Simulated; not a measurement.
# The (001) face of WSi2 (12-atom slab): surface electronic structure, part 2 of 3

Aim: the bands that angle-resolved photoemission would see on the (001) face of WSi2 (12-atom slab), and the vacuum level. Spin–orbit coupling is left out of the bands unless a step names it.

DFT, PBE, plane-wave PAW, scalar-relativistic; PAW set soft_1.

So far, work function, upper face (eV): step 2 (relaxing the atoms) 4.49.

## Step 3: Layer-resolved bands, DOS and potential (continued)

Peaks of A(k,E) at the labelled points: for each region the eleven nearest the zero at most, each over 6 % of that point's highest, and the highest may be left out; weight and spread sum the levels within three half widths or 0.3 eV, so near peaks share levels. Peaks of the spectral function, the first 40 of 88 rows:

```csv
point,weight on,E (eV),A (1/eV),weight near the peak,rms spread of levels (eV)
M,total,-6.06,11.53,4,0.056
M,total,-5.24,8.245,2,0
M,total,-3.76,17,6,0.065
M,total,-2.7,8.341,2,0
M,total,-2.1,8.934,2,0
M,total,-1.78,11.18,4,0.059
M,total,-1.68,11.03,4,0.059
M,total,0.26,7.999,2,0
M,total,2.16,8.093,2,0
M,top,-6.12,1.671,0.566,0.056
M,top,-6.06,1.741,0.566,0.056
M,top,-5.24,2.206,0.539,0
M,top,-3.76,7.007,2.192,0.056
M,top,-2.7,1.478,0.342,0
M,top,-2.1,2.424,0.54,0
M,top,-1.78,3.561,1.038,0.052
M,top,0.26,2.27,0.568,0
M,top,2.16,2.257,0.559,0
M,middle,-6.14,6.388,2.736,0.136
M,middle,-6.06,6.422,2.268,0.056
M,middle,-5.24,1.588,0.366,0
M,middle,-3.88,4.591,1.374,0.056
M,middle,-2.7,5.285,1.298,0
M,middle,-2.1,3.592,0.812,0
M,middle,-1.68,5.874,1.637,0.044
M,middle,0.26,2.848,0.711,0
M,middle,2.16,3.311,0.816,0
Γ,total,-3.16,5.842,3,0.127
Γ,total,-2.84,5.204,1,0
Γ,total,-2.52,9.226,3,0.14
Γ,total,-2.14,14.41,4,0.038
Γ,total,-1.5,8.388,2,0
Γ,total,-0.46,8.191,2,0
Γ,total,0.34,8.725,2,0
Γ,total,0.86,16.32,6,0.086
Γ,total,1.32,8.824,2,0
Γ,total,2.32,9.565,3,0.052
Γ,total,2.84,4.342,1,0
Γ,top,-3.3,1.918,0.999,0.134
Γ,top,-2.84,0.875,0.164,0
```

The DOS has structure finer than the step of the table below, so its rows give means over 1 eV, whole bins alone (the curve runs from -15.5 to 2.67 eV). Peaks (eV: height): total -9.0: 4.58, -4.5: 6.49, -2.2: 16.5, -0.3: 6.21; W 5d -2.2: 8.72, -0.2: 4.03; Si 3p -6.0: 2.31, -4.5: 3.18, -2.2: 6.56, 0.4: 2.26; Si 3s -10.8: 1.09, -9.0: 2.42, -8.0: 1.57, -7.3: 1.23; W 6s -12.3: 0.325, -10.0: 0.352, -4.5: 0.403, 2.5: 0.354.

* holds the states left over by the projection beside any projected weight of its own. Table of DOS by E, zero at the Fermi level; means over each step; values in states/eV/cell:

```csv
E (eV),total,W 5d,Si 3p,Si 3s,W 6s,W 6p*
-15,0,0,0,0,0,0
-14,0.0820,1.8e-4,0.00441,0.0448,0.0319,2.2e-4
-13,0.747,0.00602,0.109,0.395,0.227,0.00571
-12,1.33,0.0360,0.320,0.688,0.267,0.0209
-11,1.72,0.108,0.506,0.826,0.254,0.0312
-10,2.68,0.296,0.769,1.30,0.260,0.0500
-9,3.68,0.697,0.903,1.86,0.156,0.0660
-8,2.93,0.673,0.893,1.22,0.105,0.0374
-7,2.56,0.652,1.03,0.723,0.130,0.0277
-6,3.65,0.907,1.85,0.584,0.246,0.0584
-5,4.57,1.44,2.12,0.646,0.279,0.0881
-4,5.56,2.16,2.49,0.500,0.266,0.150
-3,8.82,4.45,3.42,0.527,0.150,0.269
-2,10.8,5.96,4.09,0.334,0.0636,0.366
-1,3.96,2.31,1.16,0.353,0.0223,0.116
0,5.40,3.06,1.63,0.426,0.0645,0.216
1,3.18,1.22,1.38,0.370,0.0632,0.150
2,5.94,2.91,1.89,0.572,0.169,0.406
```

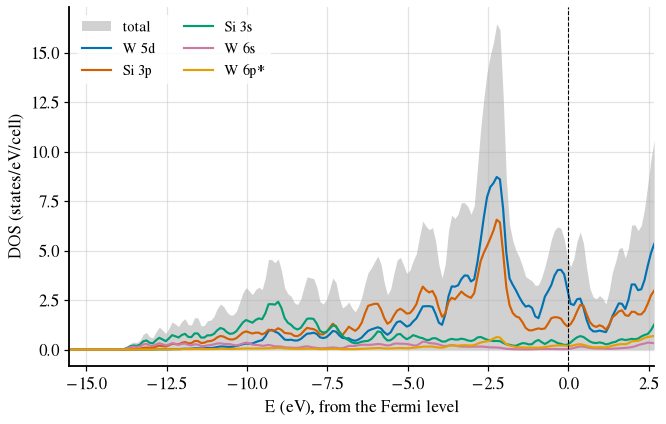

DOS, plotted against E.

Sums over each group's atoms; a table of it gives point samples, which can step over narrow peaks. Table of DOS of the group by E, zero at the Fermi level; 7 of 12 lines; values in states/eV:

```csv
E (eV),other layers: W 5d,other layers: Si 3p,layer 2: W 5d,middle: Si 3p,other layers: Si 3s,layer 1: Si 3p,layer 3: Si 3p
-15.0,0,0,0,0,0,0,0
-12.5,0.0108,0.0985,0.00264,0.0566,0.247,0.00841,0.0225
-10.0,0.234,0.412,0.0609,0.270,0.696,0.0388,0.149
-7.5,0.512,0.593,0.174,0.199,0.525,0.0355,0.135
-5.0,0.890,1.02,0.377,0.377,0.293,0.253,0.258
-2.5,6.18,2.75,1.55,1.36,0.250,0.473,0.745
0.0,1.98,0.681,1.02,0.116,0.185,0.461,0.0542
2.5,3.26,1.17,1.13,0.577,0.407,0.348,0.346
```

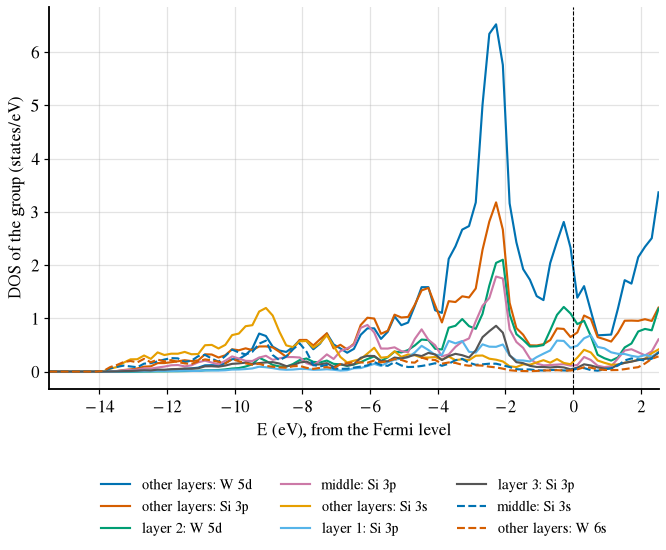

DOS of the group, plotted against E.

This run's widths, added to any smearing of the DOS itself: Gaussian 0.15 eV, Lorentzian 0.1 eV plus 0.03 an eV of depth. The intensity by binding energy, zero at the Fermi level; values in % of the maximum within 13 eV:

```csv
binding energy (eV),21.2 eV,60 eV,1253.6 eV,1486.7 eV,5950 eV
-1,0.935,1.14,0.950,0.943,0.924
0,27.4,33.4,25.2,25.0,23.9
1,28.2,38.2,29.3,29.0,28.1
2,82.5,84.6,80.8,80.6,79.7
3,49.1,53.8,51.8,51.7,52.2
4,26.2,36.1,28.1,27.7,27.3
5,20.3,30.8,23.2,22.7,22.0
6,13.8,20.1,18.1,17.7,17.5
7,9.11,14.0,13.4,13.0,12.7
8,10.8,22.4,17.7,17.0,15.9
9,9.56,20.5,18.8,18.1,17.6
10,4.57,10.9,11.4,11.0,11.2
11,1.67,4.59,6.34,6.10,6.75
12,-,2.54,4.31,4.16,4.92
13,-,1.27,2.46,2.39,3.06
14,-,0.389,0.620,0.603,0.748
15,-,0.218,0.262,0.255,0.284
```

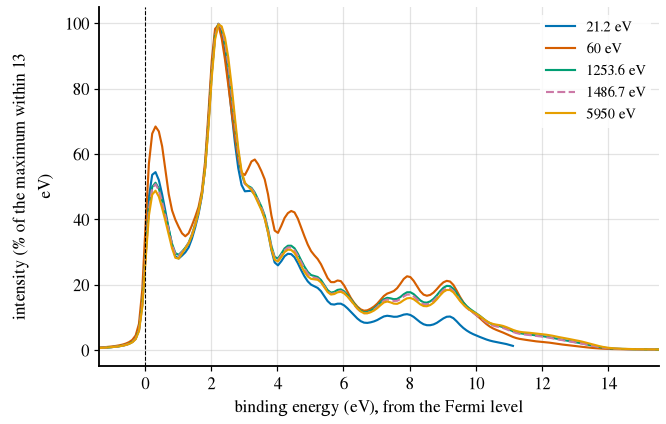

Intensity against binding energy.

Maxima picked by a test of local sharpness, so broad peaks and shoulders can be missing; peaks within 0.45 eV of a curve's cut are left out. Valence peaks, by row:

```csv
photon energy (eV),binding energy (eV),height (% of the maximum within 13 eV),main shell,its share (%)
21.2,9.2,10.35,W 5d,89.89
21.2,7.9,11.03,W 5d,91.53
21.2,4.35,29.56,W 5d,94.96
21.2,2.2,100,W 5d,97.72
21.2,0.3,54.73,W 5d,97.52
60,9.15,21.25,Si 3s,50.37
60,7.95,22.68,Si 3s,51.94
60,5.85,21.41,W 5d,51.74
60,4.45,42.64,W 5d,55.79
60,3.3,58.47,W 5d,66.93
60,2.2,100,W 5d,80.48
60,0.3,68.43,W 5d,69.01
1254,9.15,19.74,Si 3s,49.19
1254,8,17.8,W 5d,51.06
1254,7.35,16.03,W 5d,57.78
1254,5.9,18.65,W 5d,67.11
1254,4.4,32.04,W 5d,79.58
1254,2.25,100,W 5d,92.4
1254,0.3,51.34,W 5d,91.75
1487,9.15,19.01,Si 3s,47.49
1487,8,17.09,W 5d,53.55
1487,7.35,15.53,W 5d,60.27
1487,5.9,18.19,W 5d,69.5
1487,4.35,31.47,W 5d,81.86
1487,2.25,100,W 5d,93.43
1487,0.3,50.89,W 5d,92.89
5950,9.15,18.5,W 5d,48.88
5950,8,16.01,W 5d,57.39
5950,7.3,14.9,W 5d,64.62
5950,5.9,17.91,W 5d,71.78
5950,4.35,30.82,W 5d,83.76
5950,2.25,100,W 5d,95.53
5950,0.3,48.92,W 5d,95.23
```

The planar mean, electrostatic potential oscillates, so the rows of the table below give means over windows of 2.5 Å about each position, cut where the curve ends. Its maxima inside the range that stand out by 2 % of the span (Å: eV): 11.8: -8.10, 15.2: -7.91, 18.5: -8.10. Its minima: 9.3: -13.1, 13.2: -13.0, 17.1: -13.0, 21.1: -13.1.

From the Fermi level. Planar mean, electrostatic potential against z; means over each step:

```csv
z (Å),"planar mean, electrostatic potential (eV)"
0.0,4.51
2.5,4.51
5.0,4.46
7.5,-3.38
10.0,-10.6
12.5,-10.4
15.0,-8.78
17.5,-10.7
20.0,-10.1
22.5,-5.52
25.0,4.38
27.5,4.51
30.0,4.51
```

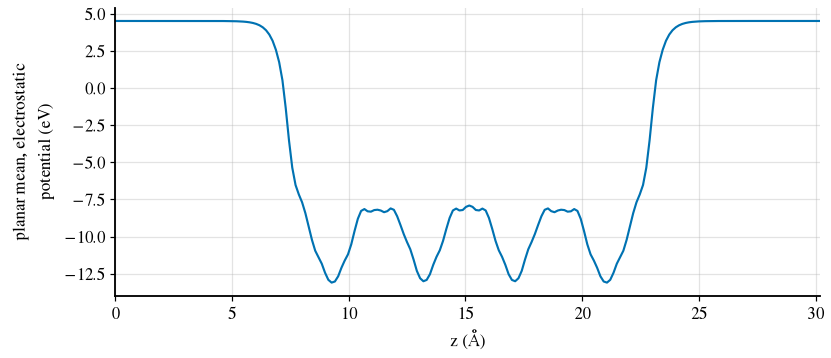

Planar mean, electrostatic potential against z.

Shapes are the site's partial DOS without matrix elements, which overweights lines from ligand s bands. Intensity against emission energy less the core level's binding energy, zero at the Fermi level; read off at these points; values in % of the unpolarised maximum:

```csv
emission energy less the core level's binding energy (eV),Si K-beta,"Si K-beta, E along x","Si K-beta, E along y","Si K-beta, E along z","Si L2,3",W L-beta5
-15.0,0.821,0.805,0.805,0.851,1.17,7.28
-14.0,1.45,1.42,1.42,1.51,3.97,8.99
-13.0,3.76,3.74,3.74,3.79,20.2,11.3
-12.0,7.76,8.04,8.04,7.19,34.3,14.6
-11.0,12.2,12.5,12.5,11.5,43.7,19.0
-10.0,17.5,16.2,16.2,20.2,67.7,24.6
-9.0,20.7,16.2,16.2,29.8,95.9,31.0
-8.0,22.4,19.3,19.3,28.8,68.8,38.1
-7.0,26.4,25.9,25.9,27.6,38.7,46.6
-6.0,41.5,42.8,42.8,38.9,35.1,57.5
-5.0,47.7,48.7,48.7,45.8,33.2,71.1
-4.0,56.0,60.1,60.1,47.8,26.1,86.2
-3.0,73.7,77.1,77.1,66.8,26.4,97.9
-2.4,99.3,107,107,84.7,24.7,100.0
-2.3,99.4,108,108,82.8,23.3,99.8
-2.0,83.6,91.6,91.6,67.7,17.9,98.4
-1.0,31.9,28.0,28.0,39.6,20.0,86.0
0.0,18.5,11.5,11.5,30.2,7.26,66.9
1.0,3.45,2.95,2.95,4.28,0.331,48.0
```

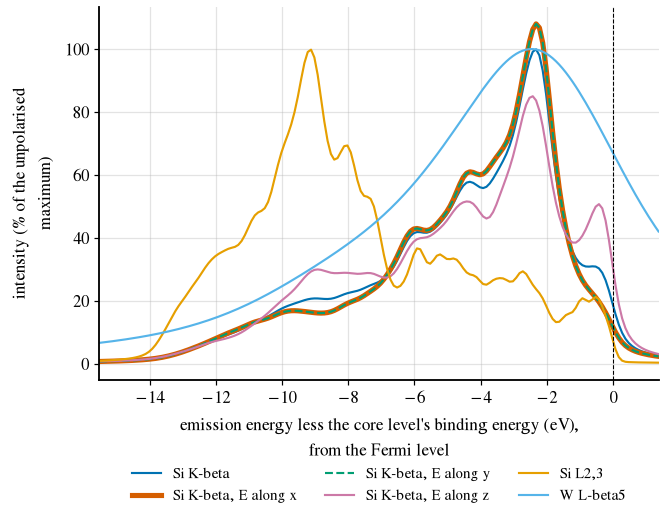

Intensity, plotted against emission energy less the core level's binding energy.

Shapes are the site's partial DOS without matrix elements, which overweights lines from ligand s bands. Emission peaks, by row:

```csv
line,energy (eV),height (%)
Si K-beta,-4.35,57.81
Si K-beta,-2.35,100
"Si K-beta, E along x",-5.95,42.97
"Si K-beta, E along x",-4.3,60.98
"Si K-beta, E along x",-2.3,108.1
"Si K-beta, E along y",-5.95,42.97
"Si K-beta, E along y",-4.3,60.98
"Si K-beta, E along y",-2.3,108.1
"Si K-beta, E along z",-8.95,29.93
"Si K-beta, E along z",-4.4,51.56
"Si K-beta, E along z",-2.45,85.09
"Si K-beta, E along z",-0.45,50.72
"Si L2,3",-9.15,100
"Si L2,3",-8.05,69.57
"Si L2,3",-5.9,36.85
"Si L2,3",-5.25,34.77
"Si L2,3",-3.4,27.19
"Si L2,3",-2.75,29.36
"Si L2,3",-0.9,20.79
"Si L2,3",-0.5,21.23
W L-beta5,-2.45,100
```

The spectra weight each projected shell by its atomic cross section (Dirac–Hartree–Slater) and angular factor, for unpolarised light with the analyser at 54.7° from the beam. Broadening, on top of any smearing of the DOS itself: a Gaussian of 0.15 eV and a Lorentzian of 0.1 eV plus 0.03 times the binding energy (full widths), Fermi edge at 300 K. Each atom is damped by exp[−depth/(λ cos θ)], θ = 75° from the normal, λ from the universal curve. Curves are cut 10 eV under the photon energy, above any shell that the free atom's threshold puts out of reach, or at the lower edge of the window: 11.2 eV at 21.2 eV, 15.6 eV at 60 eV, 15.6 eV at 1253.6 eV, 15.6 eV at 1486.7 eV and 15.6 eV at 5950 eV. A star in tables and legends marks shells that hold the states left over by the projection (1.7 % of the filled ones), a stand-in for orbitals that the files don't project on. Dipole terms alone, which is rough above 3 keV; no background, satellites or final-state effects.

Share of each shell in the spectrum's area (%), by photon energy:

```csv
shell,21.2 eV,60 eV,1253.6 eV,1486.7 eV,5950 eV
Si 3s,1.2,15.1,15.3,14.4,13.0
Si 3p,2.6,23.4,5.7,4.6,1.2
W 6s,0.1,0.2,1.4,1.5,4.2
W 5d,95.9,61.3,77.3,79.1,80.8
```

Regions along c: top from 19.1 to 26.3 Å, middle from 12.0 to 18.4 Å.

States with weight above 0.08 nearest the zero at M of the zone, within the window kept, -8.0 to 3.0 eV (levels that the program groups as degenerate share a row):

```csv
E (eV),"weight, total","weight, top","weight, middle"
-5.24,2.00,0.54,0.37
-3.89,2.00,0.41,1.04
-3.78,2.00,0.88,0.20
-3.73,2.00,0.91,0.13
-2.69,2.00,0.34,1.30
-2.10,2.00,0.54,0.81
-1.79,2.00,0.77,0.27
-1.67,2.00,0.27,1.37
0.27,2.00,0.57,0.71
2.17,2.00,0.56,0.82
```

States with weight above 0.08 nearest the zero at Γ of the zone, within the window kept, -8.0 to 3.0 eV (levels that the program groups as degenerate share a row):

```csv
E (eV),"weight, total","weight, top","weight, middle"
-1.50,2.00,0.56,0.77
-0.47,2.00,0.51,0.92
0.34,2.00,0.55,0.68
0.72,1.00,0.43,0.05
0.83,1.00,0.31,0.37
0.85,1.00,0.45,0.06
0.85,1.00,0.44,0.11
0.93,1.00,0.19,0.62
1.00,1.00,0.06,0.88
1.33,2.00,0.60,0.69
```

States with weight above 0.08 nearest the zero at X of the zone, within the window kept, -8.0 to 3.0 eV (levels that the program groups as degenerate share a row):

```csv
E (eV),"weight, total","weight, top","weight, middle"
-3.29,2.00,0.40,0.93
-2.56,2.00,0.91,0.15
-2.55,2.00,0.24,1.46
-2.50,2.00,0.09,1.75
-2.00,2.00,0.99,0.01
-0.37,2.00,0.13,1.61
-0.27,2.00,0.92,0.12
-0.11,2.00,0.85,0.23
2.72,2.00,0.39,1.13
2.89,2.00,0.62,0.74
```

The largest force component on a free atom is 0.050 eV/Å, a little over the usual target of 0.03 eV/Å. At the Fermi level the DOS is 4.50 states/eV a cell, and on the broadened curves W 5d holds 63 % of the total there.

Measured cost: 57 s on 4 threads of AMD EPYC (Zen 3), shared host (SCF, states at listed k-points and DOS, PBE, Si2W, 12 atoms, k-mesh 12×12×1, cutoff 420 eV).

(Part 2 of 3 ends here.)

[Logs are printed without paths, hosts, clocks, repeated set-up lines and the standing remarks that a program may print on its own settings, such as how far it seeks lower states.]

[Hosts, paths, dates, database ids (printed as entryN), source tags and the programs' standing remarks are cut or masked in the printed files.]

[Maps of the electrostatic potential energy from the program leave out the sawtooth potential of an applied field or a dipole correction, so their vacuum need not be flat; work functions include it.]
